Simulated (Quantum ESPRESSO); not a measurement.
# How the atoms sit in AgCl

Chlorargyrite (AgCl) in the cubic space group Fm3̄m; a = 5.355 Å. The picture shows the structure after relaxing cell and atoms with LDA in Quantum ESPRESSO.

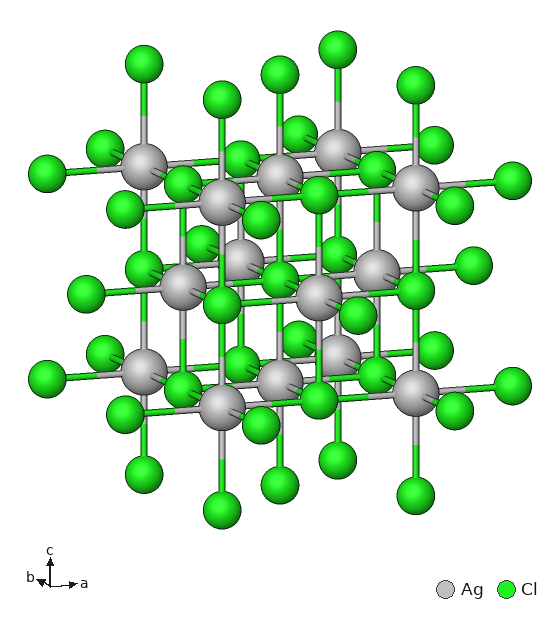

Atoms beyond the cell are drawn where they complete the neighbours of those inside.

## Questions

1. By how many Cl atoms is Ag surrounded, and in which shape?
2. And seen from Cl: to which atoms is it bound?
3. Which formula do these two numbers give?

## Answers

1. Six Cl, at the corners of a regular octahedron, 2.68 Å away.
2. To six Ag.
3. Each Ag has 6 bonds to Cl and each Cl has 6 to Ag, so there is 6/6 = 1 Cl for each Ag: AgCl.

Run time: 12 s on 8 MPI ranks of Arm Neoverse V2, shared host (Quantum ESPRESSO's pw.x, cell relaxation, LDA, AgCl, 2 atoms, k-mesh 6×6×6, cutoff 1170.1 eV).

[This study's Quantum ESPRESSO runs used version 7.5.]
